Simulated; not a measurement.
# Density of states and valence spectrum of BaAl₂Si₂

BaAl₂Si₂ (space group I4/mmm, No. 139), with a = 4.137 Å and c = 13.579 Å. Computed with LDA (a plane-wave cutoff of 420 eV and 14 × 14 × 14 k-points); the density of states was taken on 18 × 18 × 18 k-points. Each shell's density of states is weighted with its atomic cross section and broadened (Gaussian of 0.15 eV, Lorentzian of 0.2 eV growing by 0.08 eV per eV of depth).

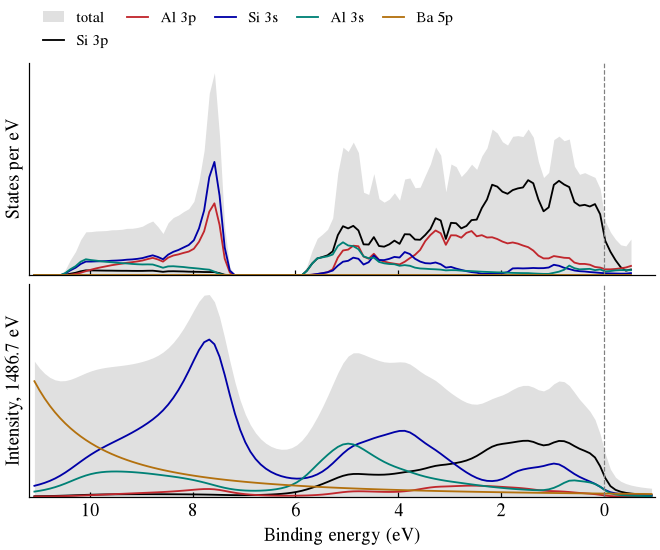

Of the filled states in the plot 17 % are Si 3s, but they give 51 % of the intensity that these states yield at 1486.7 eV, since their cross section per electron is the larger one. In the plot the spectrum peaks at 0.9 eV (Si 3p, 48 %), 1.5 eV (Si 3p, 50 %), 4.8 eV (a mix, Si 3s first with 37 %) and 7.7 eV (Si 3s, 77 %). Other strong lines lie outside the plot: Ba 5p at 13.3 eV and Ba 5s at 28.1 eV. Spin–orbit coupling, left out here, splits the Ba 5p line. With the lifetime broadening chosen here, their tails reach into the plot and count in the shares.

Measured spectra hold satellites and a background too, and their peaks are shifted by self-energy effects. Spin–orbit coupling is left out; it splits the Ba 5p level in two, over 1 eV apart. The structure is taken as given: this run doesn't tell whether it is the form that the compound takes at room conditions.

Cost of the run (SCF, bands and DOS, LDA, BaAl2Si2, 5 atoms, k-mesh 14×14×14, cutoff 420 eV, dense mesh 18×18×18): 13 s of wall time on 8 threads of Arm Neoverse V2, shared host.
